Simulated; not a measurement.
# How the atoms sit in TiO₂

TiO₂, cubic, space group Pa3̄ (No. 205); a = 4.844 Å. This is the relaxed structure, by PBEsol.

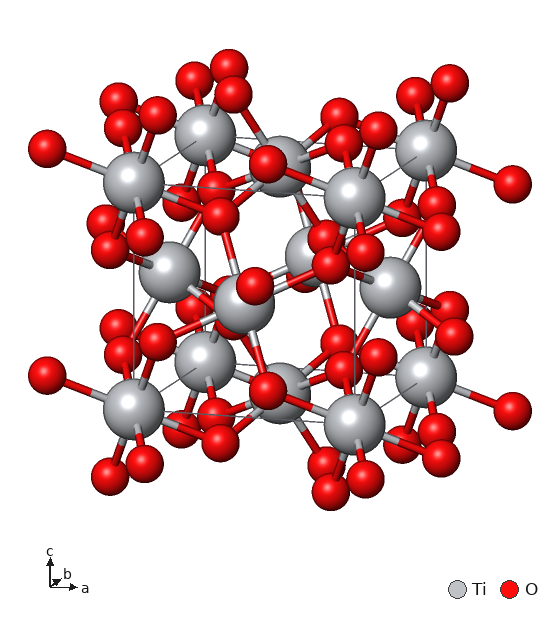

The frame is the conventional cell. Atoms beyond the cell are drawn where they complete the neighbours of those inside.

Around each Ti lie six O, at the corners of a distorted octahedron, 1.98 Å away. The TiO₆ octahedra share corners with one another. Each O is bound to three Ti. The bonds link all atoms into one three-dimensional net.

The conventional cell holds 4 formula units in 113.7 Å³, which makes a density of 4.67 g/cm³. TiO₂ normally takes another structure (P4₂/mnm).

Cost of the run (cell relaxation, PBEsol, TiO2, 12 atoms, k-mesh 6×6×6, cutoff 600 eV): 6 s of wall time on 8 threads of Arm Neoverse V2, shared host.
